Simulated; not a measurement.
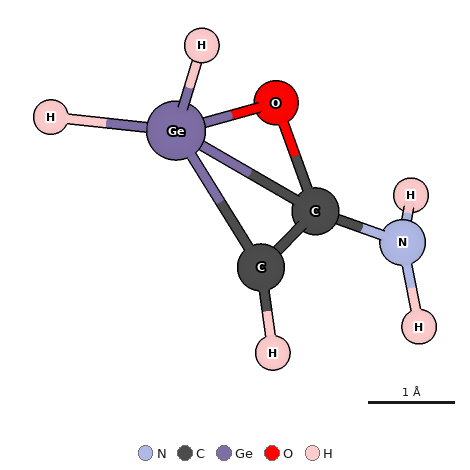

*The input geometry (ball-and-stick view, seen at a tilt). Sticks mark near contacts.*

# Molecular dynamics, with input and output: C2H5GeNO

- system: C2H5GeNO
- method: RKS revPBE-d3bjatm/def2-SVP

The geometry comes from this level: PBE0-D4/def2-TZVP.

## Input
```yaml
crystal:
  periodic: [false, false, false]
  atoms:
    - {symbol: N, position_ang: [-1.023053, 0.283036, -1.590800]}
    - {symbol: C, position_ang: [-0.284811, 0.083989, -0.469328]}
    - {symbol: C, position_ang: [0.357020, -1.012878, 0.023741]}
    - {symbol: Ge, position_ang: [0.968162, 0.109490, 1.421006]}
    - {symbol: O, position_ang: [-0.097392, 1.180751, 0.303844]}
    - {symbol: H, position_ang: [-1.613113, 1.097946, -1.585419]}
    - {symbol: H, position_ang: [-1.397316, -0.529827, -2.046807]}
    - {symbol: H, position_ang: [0.412335, -2.017683, -0.356590]}
    - {symbol: H, position_ang: [0.363777, 0.075838, 2.836155]}
    - {symbol: H, position_ang: [2.397492, 0.678237, 1.467000]}
basis:
  gaussian: {orbitals: def2-SVP}
hamiltonian: {xc: {name: revPBE}, dispersion: d3bjatm}
md: {timestep: 2 fs, n_steps: 20, ensemble: nve, temperature: 500, initial_velocities: maxwell_boltzmann, seed: 326}
```

Launched with:
```bash
dft run in.yaml --threads 4 --pin off --events-out ev --progress --plain --max-ram 10444MiB
```

## Log
```
Functional definition: revPBE
  name "revPBE"
  cite "Zhang & Yang, Phys. Rev. Lett. 80, 890 (1998) doi:10.1103/PhysRevLett.80.890"
  cite "Perdew, Burke & Ernzerhof, Phys. Rev. Lett. 77, 3865 (1996) doi:10.1103/PhysRevLett.77.3865"
  parameter kappa = 1.245
  parameter beta = 0.06672455060314922
  exchange = pbe_x(kappa = kappa, mu = beta*pi^2/3)
  correlation = pbe_c(beta = beta)
1272 factors; their error is unknown
mean field evaluation 1: about -62180.7622 eV, gradient 7.4e1 eV
mean field evaluation 2: about -62116.1467 eV, gradient 1.6e2 eV
mean field evaluation 4: about -62191.3847 eV, gradient 2.3e1 eV
mean field evaluation 8: about -62192.5958 eV, gradient 3.3e-1 eV
mean field evaluation 16: about -62192.5130 eV, gradient 7.6e-4 eV
mean field -62192.51301939 eV, -2285.5326978632 hartree, gradient 6.8e-5 eV, S^2 0.000000; 0 other end points of the search recorded, 0 dependent functions left out
the calculation of the forces begins
reference -62192.51306348 eV, -2285.5326994836 hartree; 32, 32 occupied and 81, 81 virtual orbitals, 1272 factors
md step     0: t =     0.00 fs  T =   500.0 K  F+E_penalty+E_count = -62193.01327874 eV  E_kin = 0.517040 eV  conserved = -62192.49623874 eV  (30 SCF iters)
these checks for a lower state are left out or cut short: starts, cluster_reference, orbital_swaps, neighbouring_geometries, increment
1272 factors; their error is unknown
mean field -62192.33172356 eV, -2285.5260353644 hartree, gradient 2.4e-5 eV, S^2 0.000000; 0 other end points of the search recorded, 0 dependent functions left out
[... from here on the field's lines of each further geometry are left out, up to the last ...]
md step     1: t =     2.00 fs  T =   380.7 K  F+E_penalty+E_count = -62192.83408375 eV  E_kin = 0.393651 eV  conserved = -62192.44043270 eV  (31 SCF iters, 3 dispersion substeps)
md step     2: t =     4.00 fs  T =   316.8 K  F+E_penalty+E_count = -62192.79346009 eV  E_kin = 0.327611 eV  conserved = -62192.46584924 eV  (32 SCF iters, 3 dispersion substeps)
md step     3: t =     6.00 fs  T =   235.0 K  F+E_penalty+E_count = -62192.68064280 eV  E_kin = 0.243010 eV  conserved = -62192.43763313 eV  (32 SCF iters, 3 dispersion substeps)
md step     4: t =     8.00 fs  T =   334.4 K  F+E_penalty+E_count = -62192.82203901 eV  E_kin = 0.345831 eV  conserved = -62192.47620813 eV  (31 SCF iters, 3 dispersion substeps)
md step     5: t =    10.00 fs  T =   302.8 K  F+E_penalty+E_count = -62192.75433664 eV  E_kin = 0.313074 eV  conserved = -62192.44126233 eV  (31 SCF iters, 3 dispersion substeps)
md step     6: t =    12.00 fs  T =   294.3 K  F+E_penalty+E_count = -62192.78298509 eV  E_kin = 0.304279 eV  conserved = -62192.47870592 eV  (31 SCF iters, 3 dispersion substeps)
md step     7: t =    14.00 fs  T =   218.7 K  F+E_penalty+E_count = -62192.67882672 eV  E_kin = 0.226154 eV  conserved = -62192.45267302 eV  (31 SCF iters, 3 dispersion substeps)
md step     8: t =    16.00 fs  T =   225.3 K  F+E_penalty+E_count = -62192.69090073 eV  E_kin = 0.232931 eV  conserved = -62192.45796971 eV  (31 SCF iters, 3 dispersion substeps)
md step     9: t =    18.00 fs  T =   272.0 K  F+E_penalty+E_count = -62192.74995947 eV  E_kin = 0.281228 eV  conserved = -62192.46873186 eV  (32 SCF iters, 3 dispersion substeps)
md step    10: t =    20.00 fs  T =   320.9 K  F+E_penalty+E_count = -62192.80008904 eV  E_kin = 0.331814 eV  conserved = -62192.46827478 eV  (32 SCF iters, 3 dispersion substeps)
md step    11: t =    22.00 fs  T =   336.9 K  F+E_penalty+E_count = -62192.81726406 eV  E_kin = 0.348425 eV  conserved = -62192.46883898 eV  (33 SCF iters, 3 dispersion substeps)
md step    12: t =    24.00 fs  T =   261.1 K  F+E_penalty+E_count = -62192.72098797 eV  E_kin = 0.270024 eV  conserved = -62192.45096353 eV  (32 SCF iters, 3 dispersion substeps)
md step    13: t =    26.00 fs  T =   268.0 K  F+E_penalty+E_count = -62192.74765087 eV  E_kin = 0.277110 eV  conserved = -62192.47054042 eV  (32 SCF iters, 3 dispersion substeps)
md step    14: t =    28.00 fs  T =   282.6 K  F+E_penalty+E_count = -62192.72735955 eV  E_kin = 0.292275 eV  conserved = -62192.43508440 eV  (31 SCF iters, 3 dispersion substeps)
md step    15: t =    30.00 fs  T =   389.2 K  F+E_penalty+E_count = -62192.88656536 eV  E_kin = 0.402421 eV  conserved = -62192.48414418 eV  (32 SCF iters, 3 dispersion substeps)
md step    16: t =    32.00 fs  T =   319.6 K  F+E_penalty+E_count = -62192.78734519 eV  E_kin = 0.330523 eV  conserved = -62192.45682200 eV  (31 SCF iters, 3 dispersion substeps)
md step    17: t =    34.00 fs  T =   252.3 K  F+E_penalty+E_count = -62192.72481442 eV  E_kin = 0.260868 eV  conserved = -62192.46394684 eV  (31 SCF iters, 3 dispersion substeps)
md step    18: t =    36.00 fs  T =   173.3 K  F+E_penalty+E_count = -62192.62675873 eV  E_kin = 0.179208 eV  conserved = -62192.44755105 eV  (32 SCF iters, 3 dispersion substeps)
md step    19: t =    38.00 fs  T =   253.6 K  F+E_penalty+E_count = -62192.74108111 eV  E_kin = 0.262279 eV  conserved = -62192.47880215 eV  (30 SCF iters, 3 dispersion substeps)
the calculation of the forces begins
reference -62192.28688743 eV, -2285.5243876670 hartree; 32, 32 occupied and 81, 81 virtual orbitals, 1272 factors
1272 factors; their error is unknown
mean field evaluation 192: about -62192.2867 eV, gradient 2.7e-1 eV
mean field -62192.28684227 eV, -2285.5243860073 hartree, gradient 2.9e-5 eV, S^2 0.000000; 1 other end points of the search recorded, 0 dependent functions left out
the calculation of the forces begins
reference -62192.28688743 eV, -2285.5243876670 hartree; 32, 32 occupied and 81, 81 virtual orbitals, 1272 factors
md step    20: t =    40.00 fs  T =   305.2 K  F+E_penalty+E_count = -62192.78276884 eV  E_kin = 0.315561 eV  conserved = -62192.46720751 eV  (32 SCF iters, 3 dispersion substeps)
```

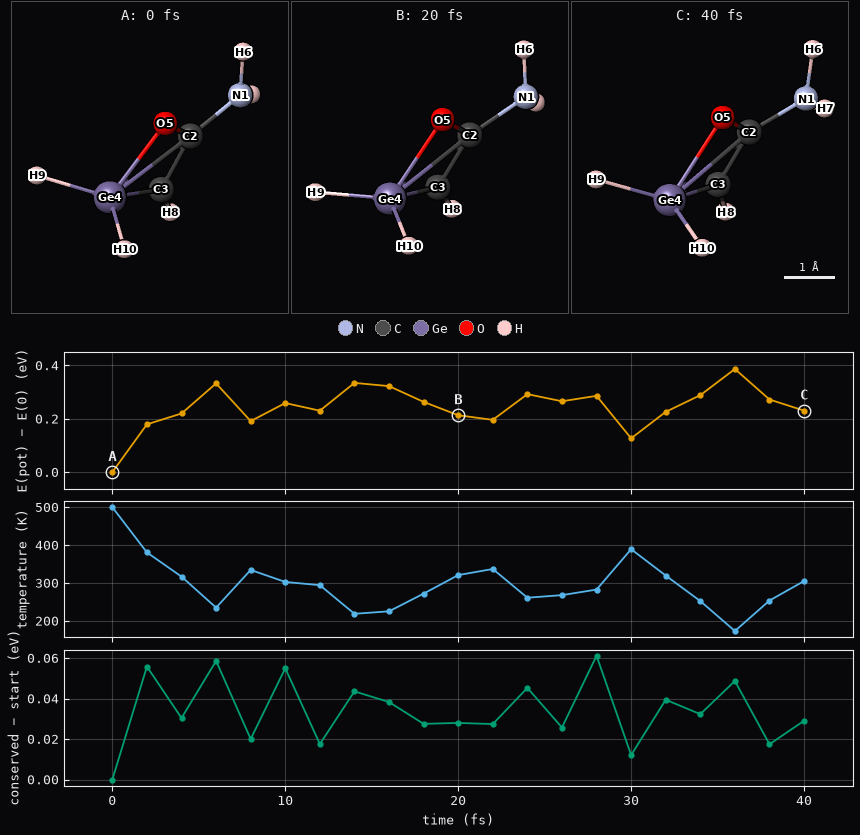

*Frames of the molecular dynamics (ball-and-stick, seen at a tilt) above the curves, on which the letters mark them.*

The trajectory kept here has 21 frames over 40 fs. The temperature starts at 500 K, ranges from 173 to 500 K and averages 288 K over the second half. The potential energy ends 0.231 eV above its first value. The conserved quantity stays within 0.061 eV. After an unweighted best fit of the last frame on the first, the root-mean-square displacement is 0.21 Å, and H7 has moved furthest (0.36 Å).

```
Total energy: -62192.78281400 eV, -2285.5426126323 hartree
Atom 0 at    -0.937562     0.306110    -1.693288 Å, force    -1.216515     0.628031    -0.505772 eV/Å
Atom 1 at    -0.373846     0.105518    -0.455773 Å, force    -0.177419     0.420687    -0.688588 eV/Å
Atom 2 at     0.237646    -0.989049     0.082780 Å, force     0.408541    -0.834052     0.734011 eV/Å
Atom 3 at     1.011169     0.094067     1.431456 Å, force    -0.413013     1.224374     0.054635 eV/Å
Atom 4 at    -0.240357     1.173983     0.327890 Å, force     0.193397     1.246379     0.698773 eV/Å
Atom 5 at    -1.671231     1.072293    -1.809992 Å, force     1.240140    -1.231744     0.343124 eV/Å
Atom 6 at    -1.077496    -0.532869    -2.270569 Å, force    -0.114517     0.322652     0.212316 eV/Å
Atom 7 at     0.389181    -1.986395    -0.239417 Å, force     0.057324    -1.238203    -0.614973 eV/Å
Atom 8 at     0.569942     0.367679     2.945156 Å, force     0.256451    -0.361779    -0.516984 eV/Å
Atom 9 at     2.418505     0.741431     1.113729 Å, force    -0.234390    -0.176346     0.283457 eV/Å
Dipole moment:    -0.096737    -0.232018    -0.193741 e Å
```

## Trajectory as extended XYZ (Å, eV, eV/Å), 10 of the 21 frames kept, from step=0 to step=20
```
10
Properties=species:S:1:pos:R:3:forces:R:3 step=0 time_fs=0.0 energy=-62193.01328 temperature=500.0
N    -1.0231    0.2830   -1.5908    0.1797   0.0561  -0.3389
C    -0.2848    0.0840   -0.4693   -0.2530   0.2075  -0.2950
C     0.3570   -1.0129    0.0237    0.3811  -0.6771   0.3098
Ge    0.9682    0.1095    1.4210    0.4072  -0.2900   0.4764
O    -0.0974    1.1808    0.3038   -0.2712   1.1761   0.1213
H    -1.6131    1.0979   -1.5854   -0.3998   0.5327  -0.0302
H    -1.3973   -0.5298   -2.0468   -0.2556  -0.5147  -0.3299
H     0.4123   -2.0177   -0.3566    0.0511  -0.6110  -0.2050
H     0.3638    0.0758    2.8362   -0.1106   0.0030   0.2724
H     2.3975    0.6782    1.4670    0.2712   0.1174   0.0193
10
Properties=species:S:1:pos:R:3:forces:R:3 step=2 time_fs=4.0 energy=-62192.79346 temperature=316.8
N    -0.9870    0.2703   -1.5828   -3.2223   1.5937  -3.3463
C    -0.3034    0.1112   -0.4868    2.1358  -2.6879   2.6790
C     0.3252   -1.0346    0.0275   -0.0177   0.4506  -0.2165
Ge    0.9724    0.1148    1.4222    0.9354  -0.8196  -0.6476
O    -0.1083    1.1788    0.3124   -0.3314   1.5926   0.1596
H    -1.6646    1.0646   -1.5658    0.6282  -0.4225  -0.0654
H    -1.3967   -0.5255   -2.0860    0.4664  -0.0270   0.3385
H     0.3798   -2.0507   -0.3845    0.0281   0.1295   0.0552
H     0.3679   -0.1224    2.7851   -0.1754   0.2406   0.8541
H     2.4443    0.7006    1.3956   -0.4471  -0.0501   0.1894
10
Properties=species:S:1:pos:R:3:forces:R:3 step=4 time_fs=8.0 energy=-62192.82204 temperature=334.4
N    -0.9790    0.2704   -1.6070   -1.8123   1.6322  -1.5847
C    -0.2980    0.1070   -0.4744    0.8930  -2.0795   1.1453
C     0.2937   -1.0507    0.0295    0.4026   0.1920  -0.0628
Ge    0.9784    0.1183    1.4223    0.0349  -1.4338   0.2987
O    -0.1223    1.1916    0.3226   -0.1411   0.9221   0.1333
H    -1.6771    1.0377   -1.5580    0.4039  -0.3357  -0.2006
H    -1.3414   -0.5448   -2.0907    0.1173  -0.3047   0.0321
H     0.3522   -2.0776   -0.4084   -0.0049   0.7396   0.3077
H     0.3535   -0.2802    2.8435    0.4359   0.6702  -0.3488
H     2.4317    0.7176    1.3524   -0.3293  -0.0026   0.2797
10
Properties=species:S:1:pos:R:3:forces:R:3 step=7 time_fs=14.0 energy=-62192.67883 temperature=218.7
N    -0.9852    0.2869   -1.6674   -0.2569   0.5425   1.3529
C    -0.2801    0.0658   -0.4415   -2.4614   2.3907  -2.3997
C     0.2592   -1.0622    0.0392    1.4451  -0.7186   0.9382
Ge    0.9869    0.1178    1.4237   -0.7700  -1.2322   0.1258
O    -0.1446    1.2224    0.3397    0.2955  -1.0785  -0.0899
H    -1.7447    1.0526   -1.5896    1.2842  -1.7070  -0.2425
H    -1.2408   -0.6265   -2.0919   -0.2775   0.8648   0.0991
H     0.3192   -2.0598   -0.4191    0.0473   0.1723   0.1639
H     0.4491   -0.3257    2.8372    0.1969   0.5645  -0.0704
H     2.3645    0.7560    1.3613    0.4968   0.2015   0.1226
10
Properties=species:S:1:pos:R:3:forces:R:3 step=9 time_fs=18.0 energy=-62192.74996 temperature=272.0
N    -0.9830    0.2983   -1.6921    2.4318  -1.3577   1.7321
C    -0.3000    0.0654   -0.4511   -1.6339   2.0701  -1.4229
C     0.2559   -1.0713    0.0605    0.7147   0.0211   0.0220
Ge    0.9908    0.1141    1.4250    0.2390  -0.2531  -1.0541
O    -0.1567    1.2330    0.3502    0.2431  -1.6929  -0.4457
H    -1.7277    0.9459   -1.6445   -1.2679   1.1024   0.1531
H    -1.2275   -0.5940   -2.1009   -0.3402  -0.2731  -0.4322
H     0.3097   -2.0704   -0.4209    0.0953   0.4318   0.3582
H     0.5588   -0.2437    2.8105   -0.3678   0.1089   1.1350
H     2.3894    0.8126    1.3947   -0.1141  -0.1575  -0.0454
10
Properties=species:S:1:pos:R:3:forces:R:3 step=11 time_fs=22.0 energy=-62192.81726 temperature=336.9
N    -0.9612    0.2992   -1.6993   -1.5220   0.2726   0.0608
C    -0.3397    0.0901   -0.4774    0.6362  -0.2436   1.3046
C     0.2613   -1.0774    0.0830   -0.5845   2.7752  -0.5121
Ge    0.9950    0.1097    1.4245    0.1711  -0.1309   0.0514
O    -0.1667    1.2278    0.3565   -0.0896  -1.4425  -0.8428
H    -1.8201    0.9280   -1.6825    1.3343  -0.5073   0.2270
H    -1.2563   -0.5782   -2.1600    0.3731   0.2051   0.1896
H     0.3160   -2.0429   -0.3817    0.2063  -0.8106  -0.1967
H     0.6226   -0.1373    2.9256   -0.1585   0.1856  -0.0933
H     2.4016    0.8477    1.4214   -0.3664  -0.3034  -0.1886
10
Properties=species:S:1:pos:R:3:forces:R:3 step=13 time_fs=26.0 energy=-62192.74765 temperature=268.0
N    -0.9499    0.2999   -1.7049   -1.1527   0.2305  -0.5093
C    -0.3720    0.1125   -0.4883    2.0603  -1.5568   2.5171
C     0.2603   -1.0536    0.0976   -0.8501   0.6359  -1.7092
Ge    0.9995    0.1050    1.4241   -0.4197  -0.0515   1.1654
O    -0.1775    1.2091    0.3548   -0.4134  -0.5185  -0.8547
H    -1.7886    0.8942   -1.6861    0.2553   0.4527   0.1084
H    -1.2365   -0.5487   -2.2007    0.4293  -0.2625   0.1345
H     0.3495   -2.0906   -0.3517   -0.0129   1.0637   0.5275
H     0.6597   -0.0060    3.0327   -0.0392   0.0530  -1.0943
H     2.3656    0.8405    1.4196    0.1433  -0.0464  -0.2855
10
Properties=species:S:1:pos:R:3:forces:R:3 step=16 time_fs=32.0 energy=-62192.78734 temperature=319.6
N    -0.9459    0.3019   -1.7173   -1.3795   0.8885   0.8251
C    -0.3756    0.1111   -0.4548    0.3461  -0.4704  -0.8720
C     0.2405   -0.9976    0.0871    0.2664  -0.4940   0.2859
Ge    1.0046    0.0980    1.4275   -0.0923   0.6334  -0.0710
O    -0.2009    1.1756    0.3392   -0.3016   1.3043   0.2284
H    -1.7650    1.0150   -1.6773    1.5396  -1.5355  -0.3586
H    -1.1165   -0.5814   -2.2402   -0.1810   0.7476   0.4096
H     0.4007   -2.0067   -0.2291   -0.0546  -0.8279  -0.5325
H     0.6921    0.1939    2.9276   -0.3727  -0.1995   0.3646
H     2.3690    0.8236    1.3334    0.2295  -0.0465  -0.2793
10
Properties=species:S:1:pos:R:3:forces:R:3 step=18 time_fs=36.0 energy=-62192.62676 temperature=173.3
N    -0.9503    0.3089   -1.7146    2.4731  -1.5799   1.9349
C    -0.3677    0.1001   -0.4384   -1.2964   1.5231  -2.9384
C     0.2296   -0.9687    0.0796    1.6913  -4.4694   0.8760
Ge    1.0075    0.0948    1.4302    0.4875   1.2058  -0.8160
O    -0.2205    1.1661    0.3296   -0.0149   1.8834   0.8693
H    -1.6476    0.9910   -1.7238   -1.7635   1.4680  -0.2833
H    -1.0641   -0.5486   -2.2325   -0.4728  -0.2432  -0.4098
H     0.4186   -2.0282   -0.2152   -0.3768   0.7353  -0.1766
H     0.6537    0.2952    2.8765   -0.3414  -0.1646   0.9426
H     2.4192    0.8072    1.2234   -0.3861  -0.3583   0.0013
10
Properties=species:S:1:pos:R:3:forces:R:3 step=20 time_fs=40.0 energy=-62192.78277 temperature=305.2
N    -0.9376    0.3061   -1.6933   -1.2165   0.6280  -0.5058
C    -0.3738    0.1055   -0.4558   -0.1774   0.4207  -0.6886
C     0.2376   -0.9890    0.0828    0.4085  -0.8341   0.7340
Ge    1.0112    0.0941    1.4315   -0.4130   1.2244   0.0546
O    -0.2404    1.1740    0.3279    0.1934   1.2464   0.6988
H    -1.6712    1.0723   -1.8100    1.2401  -1.2317   0.3431
H    -1.0775   -0.5329   -2.2706   -0.1145   0.3227   0.2123
H     0.3892   -1.9864   -0.2394    0.0573  -1.2382  -0.6150
H     0.5699    0.3677    2.9452    0.2565  -0.3618  -0.5170
H     2.4185    0.7414    1.1137   -0.2344  -0.1763   0.2835
```

## Results in brief

| quantity | value |
| --- | --- |
| outcome | finished |
| mean temperature over the second half | 288 K |
| trajectory | 20 steps, 40 fs |
| ensemble | nve |
| temperature in the input | 500 K |
| time step | 2 fs |
| potential energy (last step) | −62192.7828 eV |
| mean-field energy (last step) | −62192.2869 eV |
| dispersion energy (last step) | −0.4959 eV |
| SCF solution under orbital rotations (last step) | stable |
| largest force (length of the vector) (last step) | 1.781 eV/Å |
| dipole moment (last step) | 1.52 D |
| hardware | 4 threads of AMD EPYC, 15 GiB of memory available, shared host |
| wall time | 11 s (CPU time 39 s) |
| peak memory | 0.47 GiB |

## Remarks

So short a trajectory is not equilibrated.
